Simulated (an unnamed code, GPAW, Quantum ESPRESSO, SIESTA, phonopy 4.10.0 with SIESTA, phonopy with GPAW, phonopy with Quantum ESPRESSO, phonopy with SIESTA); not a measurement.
# WS2 (Tungstenite): frozen phonons in the unit cell, part 2 of 3

Wanted: relaxed cell and Γ modes of WS2 (Tungstenite), from more than one program.

Quantum ESPRESSO 7.5; DFT LDA, scalar-relativistic, plane waves, JTH PAW pseudopotentials (first level; the others are named where they enter).

So far, highest optical zone-centre mode (no LO-TO term) (cm⁻¹): step 5 (from forces to phonons, Quantum ESPRESSO LDA (own cell)) 442.

The database entry behind the starting cell differs from later determinations by our own check (an axis about 1.4 % long against later determinations), so it need not match the best structure at ambient conditions.

## Step 6: Relaxing the atoms, SIESTA LDA SZP

The cell is kept, and the atoms are brought to rest at this level, so that the force constants belong to its own geometry. Strictly confined atomic orbitals (SZP) keep the basis small; forces then carry an error of the basis and a ripple from the real-space grid.

This step: DFT LDA, numerical atomic orbitals (SZP), PseudoDojo norm-conserving pseudopotentials converted to PSML (SIESTA 5.4.2).

Contents of relax.py:

```python
import os
import numpy as np
from ase.io import read, write
from ase.units import Rydberg
from ase.calculators.siesta import Siesta
from ase.calculators.siesta.parameters import Species
from ase.constraints import FixSymmetry
from ase.optimize import BFGS

def calculator(label):
    return Siesta(label='siesta', directory=label, command='mpirun -n 4 siesta < PREFIX.fdf > PREFIX.out', xc='PW92', basis_set='SZP',
                  energy_shift=0.01 * Rydberg, mesh_cutoff=800 * Rydberg, spin='non-polarized', pseudo_path=os.path.abspath('pseudo'), symlink_pseudos=True,
                  species=[Species(symbol=e, basis_set='SZP', pseudopotential=e + '.psml') for e in ['W', 'S']],
                  fdf_arguments={'kgrid.MonkhorstPack': ['9 0 0 0.0', '0 9 0 0.0', '0 0 2 0.0'], 'SCF.DM.Tolerance': 1e-6, 'MaxSCFIterations': 200, 'SCF.MustConverge': True,
                                 'ElectronicTemperature': '0.01 eV', 'SCF.Mixer.Weight': 0.2, 'SCF.Mixer.History': 8, 'Diag.ParallelOverK': True,
                                 'Grid.CellSampling': ['0.5 0.5 0.0', '0.5 0.0 0.5', '0.0 0.5 0.5']})

atoms = read('POSCAR')
atoms.set_constraint(FixSymmetry(atoms, symprec=1e-3))
atoms.calc = calculator('relax')
opt = BFGS(atoms, trajectory='relax.traj')
if not opt.run(fmax=0.002, steps=80):
    raise RuntimeError('relaxation not converged')
print('cell', atoms.cell.cellpar().round(4), 'volume per atom', round(atoms.get_volume() / len(atoms), 4))
```

Contents of POSCAR:

```
W  S 
 1.0000000000000000
     3.1274494907318311    0.0000000000000000    0.0000000000000000
    -1.5637247203659155    2.7084507224602268    0.0000000000000000
     0.0000000000000000    0.0000000000000000   12.1553553000000036
 W   S  
   2   4
Direct
  0.3333333333333334  0.6666666666666667  0.2500000000000000
  0.6666666666666666  0.3333333333333334  0.7500000000000000
  0.3333333333333334  0.6666666666666667  0.6215336000000000
  0.6666666666666666  0.3333333333333334  0.1215336000000000
  0.3333333333333334  0.6666666666666667  0.8784664000000001
  0.6666666666666666  0.3333333333333334  0.3784664000000000
```

Command:

```
> python relax.py
```

Log:

```text
[clock times left out]
Step          Energy          fmax
BFGS:    0    -5337.028400        0.734379
BFGS:    1    -5337.054408        0.505781
BFGS:    2    -5337.078235        0.012126
BFGS:    3    -5337.078250        0.000495
cell [  3.1274   3.1274  12.1554  90.      90.     120.    ] volume per atom 17.1604
```

Step by step:

```tsv
step	energy less that of the first step (eV)	largest force (eV/Å)
1	0.0000	0.7344
2	-0.0260	0.5058
3	-0.0498	0.0121
4	-0.0498	0.0005
```

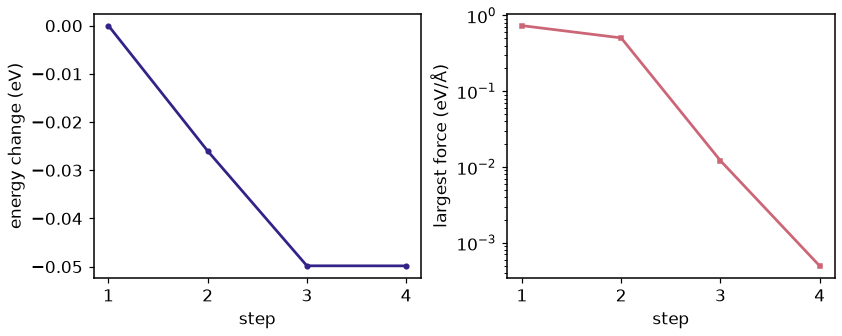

Energy and largest force along the relaxation.

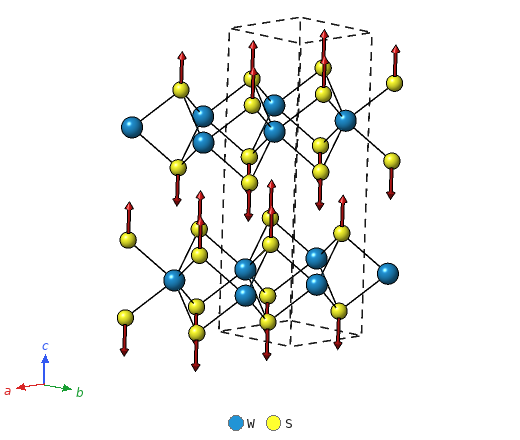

Displacements in the relaxation, exaggerated; the longest in the cell stands for 0.03 Å. 3×2×1 cells are drawn.

The atoms that moved most (Å):

```tsv
atom	dx	dy	dz	length
S3	0.000	0.000	-0.034	0.034
S5	0.000	0.000	0.034	0.034
S6	0.000	0.000	0.034	0.034
S4	0.000	0.000	-0.034	0.034
```

The relaxed structure:

```
W S
1.0
     3.12745    0.00000    0.00000
    -1.56372    2.70845    0.00000
     0.00000    0.00000   12.15536
W S
2 4
Direct
  0.33333 0.66667 0.25000
  0.66667 0.33333 0.75000
  0.33333 0.66667 0.61871
  0.66667 0.33333 0.11871
  0.33333 0.66667 0.88129
  0.66667 0.33333 0.38129
```

The free energy falls by 8.3 meV an atom, and the optimiser's largest gradient ends at 4.9e-4 eV/Å.

## Step 7: Forces on displaced atoms, SIESTA LDA SZP

Contents of forces.py:

```python
import os
import numpy as np
from ase.io import read, write
from ase.units import Rydberg
from ase.calculators.siesta import Siesta
from ase.calculators.siesta.parameters import Species
from glob import glob

def calculator(label):
    return Siesta(label='siesta', directory=label, command='mpirun -n 4 siesta < PREFIX.fdf > PREFIX.out', xc='PW92', basis_set='SZP',
                  energy_shift=0.01 * Rydberg, mesh_cutoff=800 * Rydberg, spin='non-polarized', pseudo_path=os.path.abspath('pseudo'), symlink_pseudos=True,
                  species=[Species(symbol=e, basis_set='SZP', pseudopotential=e + '.psml') for e in ['W', 'S']],
                  fdf_arguments={'kgrid.MonkhorstPack': ['9 0 0 0.0', '0 9 0 0.0', '0 0 2 0.0'], 'SCF.DM.Tolerance': 1e-6, 'MaxSCFIterations': 200, 'SCF.MustConverge': True,
                                 'ElectronicTemperature': '0.01 eV', 'SCF.Mixer.Weight': 0.2, 'SCF.Mixer.History': 8, 'Diag.ParallelOverK': True,
                                 'Grid.CellSampling': ['0.5 0.5 0.0', '0.5 0.0 0.5', '0.0 0.5 0.5']})

forces = []
for name in sorted(glob('POSCAR-*')):
    atoms = read(name, format='vasp')
    atoms.calc = calculator(name.replace('POSCAR', 'disp'))
    forces.append(atoms.get_forces())
    print(name, 'energy', round(atoms.get_potential_energy(), 6), 'eV  largest force', round(float(abs(forces[-1]).max()), 5), 'eV/A', flush=True)
np.save('forces.npy', np.array(forces))
```

Contents of POSCAR:

```
W  S 
 1.0000000000000000
     3.1274494907318311    0.0000000000000000    0.0000000000000000
    -1.5637247203659155    2.7084507224602268    0.0000000000000000
     0.0000000000000000    0.0000000000000000   12.1553553000000036
 W   S  
   2   4
Direct
  0.3333333333333334  0.6666666666666667  0.2500000000000000
  0.6666666666666666  0.3333333333333334  0.7500000000000000
  0.3333333333333334  0.6666666666666667  0.6187140000000000
  0.6666666666666666  0.3333333333333334  0.1187140000000000
  0.3333333333333334  0.6666666666666667  0.8812860000000001
  0.6666666666666666  0.3333333333333334  0.3812860000000000
```

Contents of displace.py:

```python
import phonopy
from phonopy.interface.calculator import read_crystal_structure, write_supercells_with_displacements

cell, info = read_crystal_structure('POSCAR', interface_mode='vasp')
ph = phonopy.Phonopy(cell, supercell_matrix=[1, 1, 1], primitive_matrix='P')
ph.generate_displacements(distance=0.01)
write_supercells_with_displacements('vasp', ph.supercell, ph.supercells_with_displacements)
ph.save('phonopy_disp.yaml')
print(len(ph.supercells_with_displacements), 'displaced supercells of', len(ph.supercell), 'atoms')
```

Command:

```
> python displace.py
> python forces.py
```

Log:

```text
POSCAR-001 energy -5337.076603 eV  largest force 0.32548 eV/A
POSCAR-002 energy -5337.077328 eV  largest force 0.18381 eV/A
POSCAR-003 energy -5337.077348 eV  largest force 0.17849 eV/A
```

Numbers from this step:

- net force left over, by displaced cell: 0.001, 0.00144, 2.80e-4 eV/Å

The largest force components lie between 0.18 and 0.33 eV/Å.

## Step 8: Force constants by phonopy, SIESTA LDA SZP

Contents of phonons.py:

```python
import numpy as np
import phonopy

ph = phonopy.load('phonopy_disp.yaml', produce_fc=False, is_nac=False)
f = np.load('forces.npy')
ph.forces = f - f.mean(axis=1, keepdims=True)
ph.produce_force_constants()
ph.symmetrize_force_constants()
ph.run_qpoints([[0, 0, 0]])
print('THz', np.round(ph.qpoints.frequencies[0], 3))
ph.set_irreps([0, 0, 0], degeneracy_tolerance=0.05)
ph.show_irreps()
```

Command:

```
> python phonons.py
```

Log:

```text
THz [-0.     0.     0.     1.462  1.683  1.683  9.054  9.054  9.152  9.152
 10.815 10.815 10.839 10.839 12.374 12.529 13.109 13.246]

-------------------------------
  Irreducible representations
-------------------------------
q-point: [0. 0. 0.]
Point group: 6/mmm
Point group at q-point: 6/mmm

Original rotation matrices:

     1         2         3         4         5         6
 --------  --------  --------  --------  --------  --------
  1  0  0  -1  0  0   1 -1  0  -1  1  0   0 -1  0   0  1  0
  0  1  0   0 -1  0   1  0  0  -1  0  0   1 -1  0  -1  1  0
  0  0  1   0  0 -1   0  0  1   0  0 -1   0  0  1   0  0 -1

     7         8         9        10        11        12
 --------  --------  --------  --------  --------  --------
 -1  0  0   1  0  0  -1  1  0   1 -1  0   0  1  0   0 -1  0
  0 -1  0   0  1  0  -1  0  0   1  0  0  -1  1  0   1 -1  0
  0  0  1   0  0 -1   0  0  1   0  0 -1   0  0  1   0  0 -1

    13        14        15        16        17        18
 --------  --------  --------  --------  --------  --------
  0 -1  0   0  1  0  -1  0  0   1  0  0  -1  1  0   1 -1  0
 -1  0  0   1  0  0  -1  1  0   1 -1  0   0  1  0   0 -1  0
  0  0 -1   0  0  1   0  0 -1   0  0  1   0  0 -1   0  0  1

    19        20        21        22        23        24
 --------  --------  --------  --------  --------  --------
  0  1  0   0 -1  0   1  0  0  -1  0  0   1 -1  0  -1  1  0
  1  0  0  -1  0  0   1 -1  0  -1  1  0   0 -1  0   0  1  0
  0  0 -1   0  0  1   0  0 -1   0  0  1   0  0 -1   0  0  1

Transformation matrix:

 1.000 -0.000  0.000
 0.000  1.000  0.000
 0.000  0.000  1.000

Rotation matrices after transformation matrix:

     E         i        C6        S3        C3        S6
 --------  --------  --------  --------  --------  --------
  1  0  0  -1  0  0   1 -1  0  -1  1  0   0 -1  0   0  1  0
  0  1  0   0 -1  0   1  0  0  -1  0  0   1 -1  0  -1  1  0
  0  0  1   0  0 -1   0  0  1   0  0 -1   0  0  1   0  0 -1

    C2        sgh       C3        S6        C6        S3
 --------  --------  --------  --------  --------  --------
 -1  0  0   1  0  0  -1  1  0   1 -1  0   0  1  0   0 -1  0
  0 -1  0   0  1  0  -1  0  0   1  0  0  -1  1  0   1 -1  0
  0  0  1   0  0 -1   0  0  1   0  0 -1   0  0  1   0  0 -1

   C2''       sgv       C2'       sgd      C2''       sgv
 --------  --------  --------  --------  --------  --------
  0 -1  0   0  1  0  -1  0  0   1  0  0  -1  1  0   1 -1  0
 -1  0  0   1  0  0  -1  1  0   1 -1  0   0  1  0   0 -1  0
  0  0 -1   0  0  1   0  0 -1   0  0  1   0  0 -1   0  0  1

    C2'       sgd      C2''       sgv       C2'       sgd
 --------  --------  --------  --------  --------  --------
  0  1  0   0 -1  0   1  0  0  -1  0  0   1 -1  0  -1  1  0
  1  0  0  -1  0  0   1 -1  0  -1  1  0   0 -1  0   0  1  0
  0  0 -1   0  0  1   0  0 -1   0  0  1   0  0 -1   0  0  1

Character table:

  1 (  -0.000): Not found. Try adjusting tolerance value in IRREPS.
    ( 3,   0.0) ( 3, 180.0) ( 2,   0.0) ( 2, 180.0) ( 0,   0.0) ( 0,   0.0)
    ( 1, 180.0) ( 1,   0.0) ( 0,   0.0) ( 0,   0.0) ( 2,   0.0) ( 2, 180.0)
    ( 1, 180.0) ( 1,   0.0) ( 1, 180.0) ( 1,   0.0) ( 1, 180.0) ( 1,   0.0)
    ( 1, 180.0) ( 1,   0.0) ( 1, 180.0) ( 1,   0.0) ( 1, 180.0) ( 1,   0.0)

  4 (   1.462): B1g
    ( 1,   0.0) ( 1,   0.0) ( 1, 180.0) ( 1, 180.0) ( 1,   0.0) ( 1,   0.0)
    ( 1, 180.0) ( 1, 180.0) ( 1,   0.0) ( 1,   0.0) ( 1, 180.0) ( 1, 180.0)
    ( 1, 180.0) ( 1, 180.0) ( 1,   0.0) ( 1,   0.0) ( 1, 180.0) ( 1, 180.0)
    ( 1,   0.0) ( 1,   0.0) ( 1, 180.0) ( 1, 180.0) ( 1,   0.0) ( 1,   0.0)

  5 (   1.683): E2g
    ( 2,   0.0) ( 2,   0.0) ( 1, 180.0) ( 1, 180.0) ( 1, 180.0) ( 1, 180.0)
    ( 2,   0.0) ( 2,   0.0) ( 1, 180.0) ( 1, 180.0) ( 1, 180.0) ( 1, 180.0)
    ( 0,   0.0) ( 0,   0.0) ( 0,   0.0) ( 0,   0.0) ( 0,   0.0) ( 0,   0.0)
    ( 0,   0.0) ( 0,   0.0) ( 0,   0.0) ( 0,   0.0) ( 0,   0.0) ( 0,   0.0)

  7 (   9.054): E2u
    ( 2,   0.0) ( 2, 180.0) ( 1, 180.0) ( 1,   0.0) ( 1, 180.0) ( 1,   0.0)
    ( 2,   0.0) ( 2, 180.0) ( 1, 180.0) ( 1,   0.0) ( 1, 180.0) ( 1,   0.0)
    ( 0,   0.0) ( 0,   0.0) ( 0,   0.0) ( 0,   0.0) ( 0,   0.0) ( 0,   0.0)
    ( 0,   0.0) ( 0,   0.0) ( 0,   0.0) ( 0,   0.0) ( 0,   0.0) ( 0,   0.0)

  9 (   9.152): E1g
[...]
11 (  10.815): Not found. Try adjusting tolerance value in IRREPS.
[...]
15 (  12.374): B2u
[...]
16 (  12.529): A1g
[...]
17 (  13.109): A2u
    ( 1,   0.0) ( 1, 180.0) ( 1,   0.0) ( 1, 180.0) ( 1,   0.0) ( 1, 180.0)
    ( 1,   0.0) ( 1, 180.0) ( 1,   0.0) ( 1, 180.0) ( 1,   0.0) ( 1, 180.0)
    ( 1, 180.0) ( 1,   0.0) ( 1, 180.0) ( 1,   0.0) ( 1, 180.0) ( 1,   0.0)
    ( 1, 180.0) ( 1,   0.0) ( 1, 180.0) ( 1,   0.0) ( 1, 180.0) ( 1,   0.0)

 18 (  13.246): B1g
    ( 1,   0.0) ( 1,   0.0) ( 1, 180.0) ( 1, 180.0) ( 1,   0.0) ( 1,   0.0)
    ( 1, 180.0) ( 1, 180.0) ( 1,   0.0) ( 1,   0.0) ( 1, 180.0) ( 1, 180.0)
    ( 1, 180.0) ( 1, 180.0) ( 1,   0.0) ( 1,   0.0) ( 1, 180.0) ( 1, 180.0)
    ( 1,   0.0) ( 1,   0.0) ( 1, 180.0) ( 1, 180.0) ( 1,   0.0) ( 1,   0.0)
```

Worked out from the results:

| Quantity | Value |
| --- | --- |
| highest optical zone-centre mode (no LO-TO term) | 441.9 cm⁻¹ |
| lowest optical zone-centre mode | 48.78 cm⁻¹ |

No LO-TO term; unit eigenvectors of the mass-weighted matrix. Modes at Γ, with each element's share of the kinetic energy:

```tsv
mode	frequency (cm⁻¹)	W %	S %
1	0.0	74	26
2	0.0	74	26
3	0.0	74	26
4	48.8	75	25
5	56.1	76	24
6	56.1	76	24
7	302.0	0	100
8	302.0	0	100
9	305.3	0	100
10	305.3	0	100
11	360.8	26	74
12	360.8	26	74
13	361.6	24	76
14	361.6	24	76
15	412.8	0	100
16	417.9	0	100
17	437.3	26	74
18	441.9	25	75
```

The highest optical mode goes from 441.6 cm⁻¹ in the first level to 441.9 cm⁻¹ in the same cell.

## Step 9: Side by side: Quantum ESPRESSO LDA JTH PAW 40 (own cell) and SIESTA LDA SZP

Modes are matched by rank at each shared wavevector, so modes of unlike symmetry can be paired where their order differs.

Worked out from the results:

```
root-mean-square difference : 10.28 cm⁻¹
largest difference          : 28.36 cm⁻¹
```

The 12 of 15 modes that differ most. Frequencies side by side:

```tsv
q (reciprocal lattice)	mode	Quantum ESPRESSO LDA JTH PAW 40 (own cell) (cm⁻¹)	SIESTA LDA SZP (cm⁻¹)
0 0 0	4	27.79	48.78
0 0 0	5	27.79	56.15
0 0 0	6	43.42	56.15
0 0 0	7	298	302
0 0 0	8	298	302
0 0 0	9	300.4	305.3
0 0 0	10	300.4	305.3
0 0 0	11	358.6	360.8
0 0 0	13	358.6	361.6
0 0 0	14	358.6	361.6
0 0 0	15	419.2	412.8
0 0 0	16	423.2	417.9
```

The largest difference on the solved modes is 28.4 cm⁻¹, 6.4 % of the first level's highest frequency, between 28 and 56 cm⁻¹ as paired by rank.

## Step 10: Relaxing the atoms, GPAW LDA szp(dzp)

The cell is kept, and the atoms are brought to rest at this level, so that the force constants belong to its own geometry. Atomic orbitals (szp(dzp)) on a grid make a smaller and less complete basis than plane waves.

This step: DFT LDA, scalar-relativistic, numerical atomic orbitals (szp(dzp)), GPAW PAW setups (GPAW 26.7.0).

Contents of relax.py:

```python
import os
import numpy as np
from ase.io import read, write
from gpaw import GPAW, FermiDirac
from ase.constraints import FixSymmetry
from ase.optimize import BFGS

def calculator(label):
    return GPAW(mode='lcao', basis='szp(dzp)', h=0.14, xc='LDA', kpts={'size': (9, 9, 2), 'gamma': True},
                occupations=FermiDirac(0.01), convergence={'density': 1e-7}, maxiter=200, txt=label + '.txt')

atoms = read('POSCAR')
atoms.set_constraint(FixSymmetry(atoms, symprec=1e-3))
atoms.calc = calculator('relax')
opt = BFGS(atoms, trajectory='relax.traj')
if not opt.run(fmax=0.002, steps=80):
    raise RuntimeError('relaxation not converged')
print('cell', atoms.cell.cellpar().round(4), 'volume per atom', round(atoms.get_volume() / len(atoms), 4))
```

Contents of POSCAR:

```
W  S 
 1.0000000000000000
     3.1274494907318311    0.0000000000000000    0.0000000000000000
    -1.5637247203659155    2.7084507224602268    0.0000000000000000
     0.0000000000000000    0.0000000000000000   12.1553553000000036
 W   S  
   2   4
Direct
  0.3333333333333334  0.6666666666666667  0.2500000000000000
  0.6666666666666666  0.3333333333333334  0.7500000000000000
  0.3333333333333334  0.6666666666666667  0.6215336000000000
  0.6666666666666666  0.3333333333333334  0.1215336000000000
  0.3333333333333334  0.6666666666666667  0.8784664000000001
  0.6666666666666666  0.3333333333333334  0.3784664000000000
```

Command:

```
> mpirun -n 4 gpaw python relax.py
```

Log:

```text
[clock times left out]
Step          Energy          fmax
BFGS:    0      -47.444693        0.601757
BFGS:    1      -47.461957        0.404092
BFGS:    2      -47.476687        0.038871
BFGS:    3      -47.476853        0.005495
BFGS:    4      -47.476856        0.000070
cell [  3.1274   3.1274  12.1554  90.      90.     120.    ] volume per atom 17.1604
cell [  3.1274   3.1274  12.1554  90.      90.     120.    ] volume per atom 17.1604
cell [  3.1274   3.1274  12.1554  90.      90.     120.    ] volume per atom 17.1604
cell [  3.1274   3.1274  12.1554  90.      90.     120.    ] volume per atom 17.1604
```

Step by step:

```tsv
step	energy less that of the first step (eV)	largest force (eV/Å)
1	0.0000	0.6018
2	-0.0173	0.4041
3	-0.0320	0.0389
4	-0.0322	0.0055
5	-0.0322	0.0001
```

The atoms that moved most (Å):

```tsv
atom	dx	dy	dz	length
S4	0.000	0.000	-0.028	0.028
S3	0.000	0.000	-0.028	0.028
S6	0.000	0.000	0.028	0.028
S5	0.000	0.000	0.028	0.028
```

The relaxed structure:

```
W S
1.0
     3.12745    0.00000    0.00000
    -1.56372    2.70845    0.00000
     0.00000    0.00000   12.15536
W S
2 4
Direct
  0.33333 0.66667 0.25000
  0.66667 0.33333 0.75000
  0.33333 0.66667 0.61920
  0.66667 0.33333 0.11920
  0.33333 0.66667 0.88080
  0.66667 0.33333 0.38080
```

The free energy falls by 5.4 meV an atom, and the optimiser's largest gradient ends at 7.0e-5 eV/Å.

## Step 11: Forces on displaced atoms, GPAW LDA szp(dzp)

Contents of forces.py:

```python
import os
import numpy as np
from ase.io import read, write
from gpaw import GPAW, FermiDirac
from glob import glob
from ase.parallel import parprint, world

def calculator(label):
    return GPAW(mode='lcao', basis='szp(dzp)', h=0.14, xc='LDA', kpts={'size': (9, 9, 2), 'gamma': True},
                occupations=FermiDirac(0.01), convergence={'density': 1e-7}, maxiter=200, txt=label + '.txt')

forces = []
for name in sorted(glob('POSCAR-*')):
    atoms = read(name, format='vasp')
    atoms.calc = calculator(name.replace('POSCAR', 'disp'))
    forces.append(atoms.get_forces())
    parprint(name, 'energy', round(atoms.get_potential_energy(), 6), 'eV  largest force', round(float(abs(forces[-1]).max()), 5), 'eV/A', flush=True)
if world.rank == 0:
    np.save('forces.npy', np.array(forces))
```

Contents of POSCAR:

```
W  S 
 1.0000000000000000
     3.1274494907318311    0.0000000000000000    0.0000000000000000
    -1.5637247203659155    2.7084507224602268    0.0000000000000000
     0.0000000000000000    0.0000000000000000   12.1553553000000036
 W   S  
   2   4
Direct
  0.3333333333333334  0.6666666666666667  0.2500000000000000
  0.6666666666666666  0.3333333333333334  0.7500000000000000
  0.3333333333333334  0.6666666666666667  0.6192014000000000
  0.6666666666666666  0.3333333333333334  0.1192014000000001
  0.3333333333333334  0.6666666666666667  0.8807986000000001
  0.6666666666666666  0.3333333333333334  0.3807986000000000
```

displace.py is that of step 7.

Command:

```
> python displace.py
> mpirun -n 4 gpaw python forces.py
```

Log:

```text
POSCAR-001 energy -47.475068 eV  largest force 0.3373 eV/A
POSCAR-002 energy -47.476 eV  largest force 0.16765 eV/A
POSCAR-003 energy -47.476003 eV  largest force 0.16399 eV/A
```

Numbers from this step:

```yaml
net_force_left_over_by_displaced_cell: 0.00341, 0.03125, 0.02298 eV/Å
```

The largest force components lie between 0.16 and 0.34 eV/Å. The forces don't sum to zero: up to 0.031 eV/Å is left over, a ripple of the grid that the frequencies inherit.

(Part 2 of 3 ends here.)

[Host names and launcher messages were left out of these logs when they were recorded.]

[Logs are printed without paths, hosts, clocks, repeated set-up lines and the standing remarks that a program may print on its own settings, such as how far it seeks lower states.]

[Hosts, paths, dates, database ids (printed as entryN), source tags and the programs' standing remarks are cut or masked in the printed files.]
